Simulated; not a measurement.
Al₂O₃

Input

```
crystal:
  lattice:
    - [1.4943646002, 0.8627718042, 5.7227629505]
    - [-1.4943646002, 0.8627718042, 5.7227629505]
    - [0.0, -1.7255436084, 5.7227629505]
  atoms:
    - { symbol: Al, position: [0.811088586, 0.811088586, 0.811088586] }
    - { symbol: Al, position: [0.3067248796, 0.3067248796, 0.3067248796] }
    - { symbol: O, position: [0.9717880947, 0.9717880947, 0.9717880947] }
    - { symbol: O, position: [0.4178820208, 0.4178820208, 0.4178820208] }
    - { symbol: O, position: [0.1935388047, 0.1935388047, 0.1935388047] }
basis:
  ecutwfc: 520.0
kpoints:
  mp_grid: { grid: [9, 9, 9] }
hamiltonian:
  xc: pbesol
scf:
  occupations: { method: gaussian, width: 0.05 }
output:
  forces: true
  stress: true
  eigenvalues: true
  write_density: true
  write_potential: true
  elf: true
  volumetric_format: npy
```

Command:

```sh
dft run input.yaml --threads 1 --pin off --max-ram 2048MiB --backend cpu --events-out ev --progress --plain --runs-dir out
```

Below, planes, directions and counts refer to the conventional cell (a = 2.99 Å, b = 2.99 Å, c = 17.17 Å, α = 90.00°, β = 90.00°, γ = 120.00°).

Space group R3m; a structure from a database of computed crystals, not necessarily the ambient phase; changed on purpose from its base cell (shift of Al1 along [0 0 1], its symmetry partners moved alike: -0.070 A in the relaxed cell; volume per atom at fixed shape 8.8540); not relaxed (largest force 1.5 eV/Å); computed pressure about 7 GPa in this cell.

The calculation used an electronic-structure code, DFT PBEsol, scalar-relativistic, plane waves, PAW.

Question: Predict the valence pseudo-density and electron localisation function between the atoms.

Answer: Al–O (1.91 Å): ρ at the midpoint is about 0.59 e/Å³; the ELF peaks at about 0.85 in the valence shell of O, 0.7 Å from its nucleus, and is about 0.80 at the midpoint.

Question: Does the calculation make it a metal, or give it a gap?

Answer: It is gapped, with a Kohn–Sham gap of 4.3 eV on the k-point mesh, an upper bound to the gap of this method.

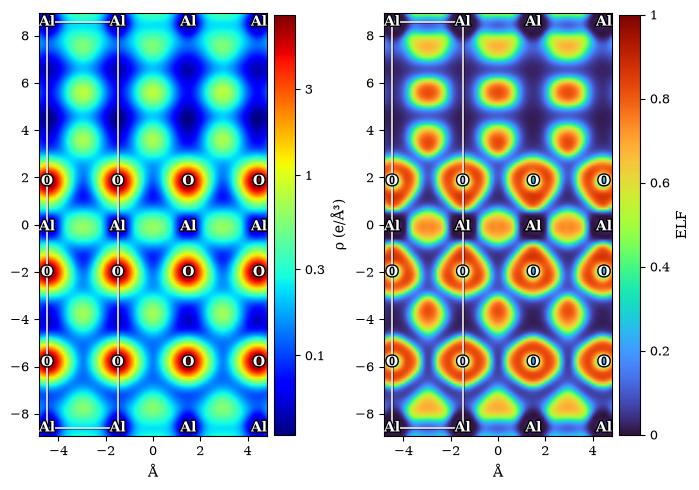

Computed valence pseudo-density and electron localisation function on the (100) plane of the conventional cell, in this order. Atoms just off the plane (Al, 0.9 Å away and O, 0.9 Å away) can leave unmarked features too.

The density is the valence pseudo-density of a PAW calculation; it isn't the true density close to the nuclei.

The PBEsol single point behind this (5 atoms in its input) needed 7.2 s of wall time on one thread of Intel Xeon 6975P-C (Granite Rapids), with a peak memory of 0.41 GiB. The host was shared, and the program was a development build.
